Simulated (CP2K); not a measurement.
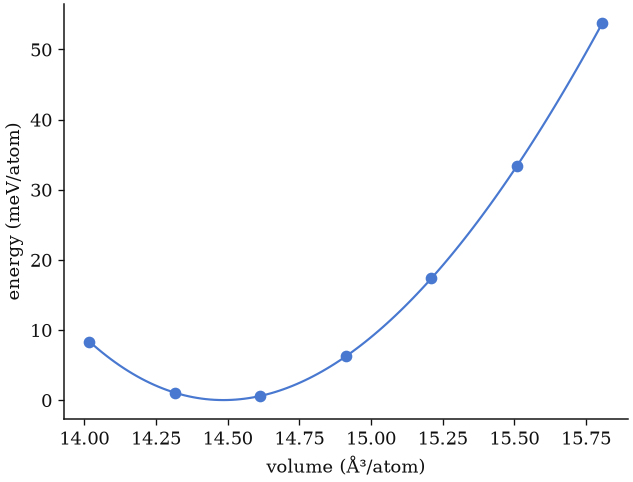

The picture above shows the energy against volume for ZrPbO₃, space group Pm-3m (No. 221).

Starting cell:
```cif
data_structure
_symmetry_space_group_name_H-M 'P 1'
_symmetry_Int_Tables_number 1
_cell_length_a 4.2089
_cell_length_b 4.2089
_cell_length_c 4.2089
_cell_angle_alpha 90.000
_cell_angle_beta 90.000
_cell_angle_gamma 90.000
_cell_volume 74.56
loop_
_atom_site_label
_atom_site_type_symbol
_atom_site_fract_x
_atom_site_fract_y
_atom_site_fract_z
_atom_site_occupancy
Pb1 Pb 0.50000 0.50000 0.50000 1
Zr1 Zr 0.00000 0.00000 0.00000 1
O1 O 0.00000 0.50000 0.00000 1
O2 O 0.00000 0.00000 0.50000 1
O3 O 0.50000 0.00000 0.00000 1
```

Computed with CP2K 2026.2: DFT in Gaussian orbitals with a plane-wave density, no spin polarisation; energies at scaled volumes of the given cell, shape and fractions fixed, counted from the fit's minimum, third-order Birch-Murnaghan fit. Level: PBEsol.

k mesh 6×6×6; occupations Fermi–Dirac; smearing width 0.05 eV; potentials GTH PBE with UZH TZVP basis; density cutoff 8163 eV; program settings ngrids 4, basis sets Pb TZVP-MOLOPT-PBE-GTH-q4, basis sets Zr TZVP-MOLOPT-PBE-GTH-q12, basis sets O TZVP-MOLOPT-PBE-GTH-q6, cutoff ry 600 Ry.

From this curve and the settings, what does the calculation give for the pressure at the same points?

The pressure falls from 5.89 GPa at volume 14.02 Å³/atom to −12.05 GPa at 15.81 Å³/atom, and changes sign near 14.49 Å³/atom.

```
volume (Å³/atom)  pressure (GPa)
           14.02            5.89
           14.32            2.01
           14.61           -1.46
           14.91           -4.56
           15.21           -7.34
           15.51           -9.83
           15.81          -12.05
```

Limits of the calculation: spin-orbit coupling left out, heavy elements.

Cost: the PBEsol equation of state behind this (5 atoms in its input) needed 4.3 min of wall time on 3 threads of Arm Neoverse V2. The host was shared, so the time is rough.
